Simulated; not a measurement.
# Si (diamond): from the first guess to the electronic structure, part 2 of 2

Task: find the zero-pressure cell of Si (diamond) and describe its electrons. Whether the element takes this structure at low temperature is a separate question.

DFT r²SCAN, scalar-relativistic, plane waves, PAW (the target; the first runs use scalar-relativistic PBE). Earlier steps stand in the parts before.

## (9) The electronic structure

Contents of input.yaml:

```yaml
crystal:
  lattice:
    - [0.0, 2.7221220665, 2.7221220665]
    - [2.7221220665, 0.0, 2.7221220665]
    - [2.7221220665, 2.7221220665, 0.0]
  atoms:
    - { symbol: Si, position: [0.5, 0.5, 0.5] }
    - { symbol: Si, position: [0.75, 0.75, 0.75] }
basis:
  ecutwfc: 500
  ecutrho_ratio: 4
kpoints:
  mp_grid: { grid: [14, 14, 14] }
  band_path:
    path:
      - [[0.0, 0.0, 0.0], [0.5, 0.0, 0.5], [0.625, 0.25, 0.625]]
      - [[0.375, 0.375, 0.75], [0.0, 0.0, 0.0], [0.5, 0.5, 0.5], [0.5, 0.25, 0.75], [0.5, 0.0, 0.5]]
    npoints: 14
hamiltonian:
  xc: r2scan
scf:
  occupations: { method: gaussian, width: 0.05 }
  n_extra_bands: 9
output:
  forces: true
  stress: true
  eigenvalues: true
  populations: true
  dos: { projected: true, de: 0.02, nscf_kmesh: { grid: [21, 21, 21] } }
  bader: false
```

The program printed:

```text
Warning: RAYON_NUM_THREADS=8 ignored (pool sized by the plan → 8); use --threads N
scf.n_extra_bands = 9 over 4 filled bands (N_el = 8.0): the run solves 13 bands
Engine: dft, x86_64-unknown-linux-gnu
Pseudopotentials: kind: paw
Pseudopotential: Si, paw, valence charge 4, recommended cutoff 500 eV (meta_gga), Si.paw
Functional definition: r2SCAN
  parameter k0 = 0.174
  parameter k1 = 0.065
  parameter a1 = 4.9479
  exchange = r2scan_x(k0 = k0, k1 = k1, a1 = a1)
  correlation = r2scan_c
Crystal: 2 atoms, lattice volume = 40.342 Å³
Basis set: ecut = 500 eV, 965 PW (Γ), exchange–correlation on 120×120×120 points (64 copies of the dense FFT grid, shifted against one another)
Bands: 13, of which v1, the nominal top of the filled ones, is band 4 counted from 1 (3 counted from 0)
Symmetry: 48 space group operations
Space group: Fd-3m (ITA 227), of the structure as read, at distance tolerance 3.4e-5 Å
k-points: 104 of 2744
Non-local potential: Si, projectors of the file, l = 0: 2, l = 1: 2, l = 2: 2
PAW form: soft (Blöchl's): semilocal exchange-correlation on the pseudo side does not see the compensation charge
PAW frozen core: Si, regenerated for the run's functional (the file was generated under x = pbe(κ = 0.804, μ = 0.2195149727645171), c = pbe(β = 0.06672455060314922))
PAW one-centre angular grid: Si, 302 points (default); XC on 160 Gauss nodes
Initial density: superposition of atomic densities (neutral atoms: chi_scale 0, normalization atom), corrected by the library's trained network
Initial wavefunctions: pseudopotential atomic-orbital guess
Functional: x = r2scan, c = r2scan; τ floored in thin density (d = 2e-4 eV/Å³)
SCF iter   1: F=—  HF=-1278.118460 eV  |F-HF|=—  |Δ(HF+E_count)|=         —  Δρ=3.11e-3  dr2=3.14e-3  dr2_τ=1.21e-2  ethr=1.77e-3  ⟨swp⟩=6.0  Hψ=10035  notcnv=0  defer=73
preconditioner: auto → none  [insulator: Δε(μ)=0.739 eV  Ē_g=14.139 eV  σ=0.050 eV  W_gap=1.00  n_scr=8 (ndim 8)  ℏωp=16.5 eV  f_vac=0.000  D(μ)=0.00/eV (n_scr^D=0)  ε∞_Penn≈2.4]
SCF iter   2: F=—  HF=-1278.133401 eV  |F-HF|=—  |Δ(HF+E_count)|=   1.49e-2  Δρ=1.83e-3  dr2=9.04e-4  dr2_τ=4.99e-6  ethr=3.92e-5  ⟨swp⟩=2.0  Hψ=3154  notcnv=0  defer=382
SCF iter   3: F=—  HF=-1278.133366 eV  |F-HF|=—  |Δ(HF+E_count)|=   3.46e-5  Δρ=1.75e-4  dr2=6.09e-6  dr2_τ=5.21e-7  ethr=1.13e-5  ⟨swp⟩=1.0  Hψ=976  notcnv=0  defer=382
SCF iter   4: F=—  HF=-1278.133375 eV  |F-HF|=—  |Δ(HF+E_count)|=   9.02e-6  Δρ=4.84e-5  dr2=3.96e-7  dr2_τ=7.10e-9  ethr=7.62e-8  ⟨swp⟩=2.6  Hψ=1393  notcnv=0  defer=382
iter 5 did not close the SCF: its close was put off for the readings that it lacked (scf_convergence_deferred on its scf_iter line)
SCF iter   5: F=-1278.133376 eV  HF=-1278.133376 eV  |F-HF|=1.92e-9  |Δ(HF+E_count)|=   7.45e-7  Δρ=3.01e-6  dr2=2.02e-9  dr2_τ=3.47e-11  ethr=4.95e-9  ⟨swp⟩=2.0  Hψ=1386  notcnv=0  defer=382
SCF iter   6: F=-1278.133376 eV  HF=-1278.133376 eV  |F-HF|=2.33e-10  |Δ(HF+E_count)|=   2.03e-9  Δρ=6.58e-7  dr2=1.30e-10  dr2_τ=5.35e-12  ethr=2.53e-11  ⟨swp⟩=6.3  Hψ=6875  notcnv=0
SCF 1 converged in 6 iterations: F = -1278.133376 eV  dr2 = 1.30e-10
NSCF: frozen V_eff on 86 k-points
NSCF: frozen V_eff on 286 k-points
SCF converged after 6 iterations
Free energy (F): -1278.133376 eV
Harris-Foulkes:  -1278.133376 eV  (|F-HF|=2.33e-10)
Internal energy: -1278.133376 eV  (E = F + TS)
E sigma→0 (E₀):  -1278.133376 eV
Fermi energy:    6.461018 eV
--- Per-component energies (eV) ---
  E_band       = 6.413557
  E_kinetic    = 80.801032
  E_local      = -53.780724  (includes V_loc(G=0)·N_el)
  E_nonlocal   = 49.998251
  E_hartree    = 14.985355
  E_xc         = -103.009208
  E_vxc        = -99.483678  (∫ρ·V_xc dr)
  E_paw        = -1039.011951  (= ΣΔE_a)
  E_vpaw       = -4.984350  (= ΣTr[D̂ρ^β])
  E_aug_tail   = 0.000009  (compensation charges beyond the density's cutoff)
  E_vtau       = 3.892372  (kinetic-family band-sum trace: ∫τ·v_τ [+ j·A + Jᵃ·Aᵃ] dr)
  E_ewald      = -227.963273
  E_core_change = -0.152866  (= ΣΔE_core)
  E_smearing   = -0.000000  (= −TS)
  E_closure    = 0.000000  (closes the sum)
  Σ components = -1278.133376   (vs F -1278.133376, Δ=0.00e0)
--- Forces (eV/Å), atoms counted from 1 ---
  atom   1  Si    -0.00000000    -0.00000000    -0.00000000
  atom   2  Si     0.00000000     0.00000000    -0.00000000
  max |Σ_I F_I| component: 1.85e-17 eV/Å
--- Stress (GPa, compression-positive) ---
       -0.000861       0.000000       0.000000
        0.000000      -0.000861       0.000000
       -0.000000      -0.000000      -0.000861
  P = ⅓ Tr σ = -0.0009 GPa (-0.009 kbar)
--- Band table (eV; the first three rows and the last of 104) ---
  k-point 0: bands = ["-6.4072", "6.0758", "6.0758", "6.0758", "8.8152", "8.8152", "8.8152", "9.9626", "14.1737", "14.1737", "14.7374", "18.0725", "18.0725"]
  k-point 1: bands = ["-6.3372", "5.4006", "5.9618", "5.9618", "8.9188", "8.9829", "8.9829", "10.4300", "13.9700", "13.9700", "15.0247", "17.8049", "18.5048"]
  k-point 2: bands = ["-6.1287", "4.0928", "5.6995", "5.6995", "8.7923", "9.3654", "9.3654", "11.6012", "13.6238", "13.6238", "15.6947", "17.4126", "19.5671"]
  k-point 103: bands = ["-1.9060", "-1.9060", "2.1165", "2.1165", "10.1101", "10.1101", "12.0647", "12.0647", "17.2988", "17.2988", "19.8718", "19.8718", "23.3931"]
--- Löwdin populations: 2 sites ---
  site symbol       q [e]
     0     Si      3.9605
     1     Si      3.9605
  spilling = 0.009872 (of n_electrons = 8.000000)
```

It took 3 s on 8 threads of an x86-64 CPU, shared host; peak memory 0.57 GiB.

This gives: volume 20.171 Å³/atom, pressure 0.00 GPa, mesh gap 0.77 eV.

From the band file, the three levels under and over the Fermi level at the path's corners (eV, zero at the valence-band top):

```
point             filled           empty
    Γ     0.00 0.00 0.00  2.74 2.74 2.74
    X  -8.14 -3.00 -3.00       0.92 0.92
    U  -7.52 -4.46 -2.55       1.43 4.45
    K  -7.52 -4.46 -2.55       1.43 4.45
    L  -7.24 -1.27 -1.27  1.84 3.57 3.57
    W  -7.97 -4.00 -4.00  4.59 4.59 5.39
```

Empty levels over 7.4 eV, where the set of bands solved is no longer complete, are left out.

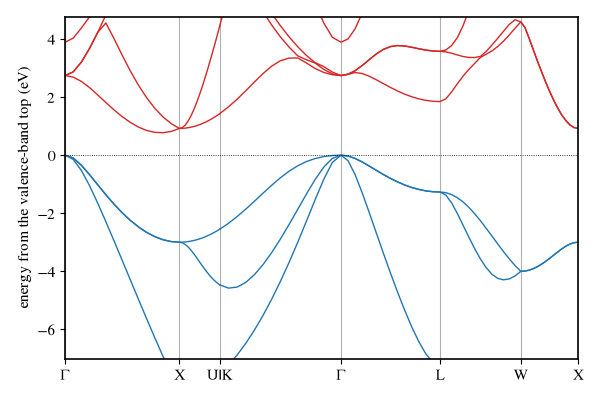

Bands along the path; filled bands blue, empty bands red. Levels are joined in order of energy over 14 intervals a leg, so crossings can look like kinks. Deeper bands lie below the window.

States per cell in windows of 1 eV (zero at the valence-band top), total and by projection:

```csv
from,to,total,Si 3p,Si 3s
-7,-6,0.67,0.38,0.28
-6,-5,0.34,0.20,0.13
-5,-4,0.64,0.55,0.09
-4,-3,1.10,1.00,0.09
-3,-2,1.36,1.29,0.06
-2,-1,1.04,1.00,0.03
-1,0,0.29,0.28,0.00
0,1,0.03,0.02,0.01
1,2,0.52,0.30,0.14
2,3,1.34,0.77,0.34
3,4,1.47,0.96,0.18
```

Below -7 eV the file holds 1.3 more states, down to its end at -10 eV.

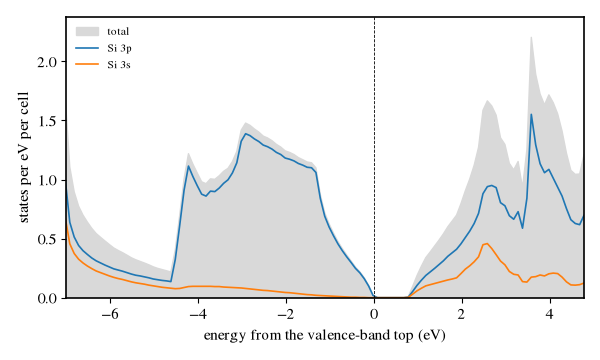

Total and projected density of states, in bins of 0.1 eV; the range shown is -7 to 4.77265 eV.

## (10) Results

What follows sums up all 2 parts. Changes of volume or cell count from the first structure of part 1.

| quantity | value |
| --- | --- |
| space group | Fd-3m (No. 227) |
| conventional cell | a = 5.444 Å, b = 5.444 Å, c = 5.444 Å, α = 90.00°, β = 90.00°, γ = 90.00° |
| volume | 20.171 Å³/atom |
| pressure | 0.00 GPa |
| gap | 0.77 eV on the path, indirect |

What this shows: From the first run shown, the volume went from 20.01 to 20.17 Å³/atom (+0.8 %) in 6 runs, where the pressure is zero within 0.01 GPa. r²SCAN puts the volume about 1 % below the PBE estimate, which also had a coarser mesh. The gap on the path is indirect, 0.77 eV, with the valence top at Γ and the conduction bottom between Γ and X; the top 1 eV of the valence band is led by Si 3p (98 % of the projected weight), the lowest 1 eV of the conduction band by Si 3p (67 % of the projected weight, then Si 3s with 33 %). It is the Kohn-Sham gap of a semilocal functional; such gaps usually fall short of measured ones. A measured gap of Si is 1.12 eV (indirect; 300 K; “Enhanced near-infrared absorber: two-step fabricated structured black silicon and its device application”, 2018, pmc:6179974); the calculated 0.77 eV misses it by -31.0 %.
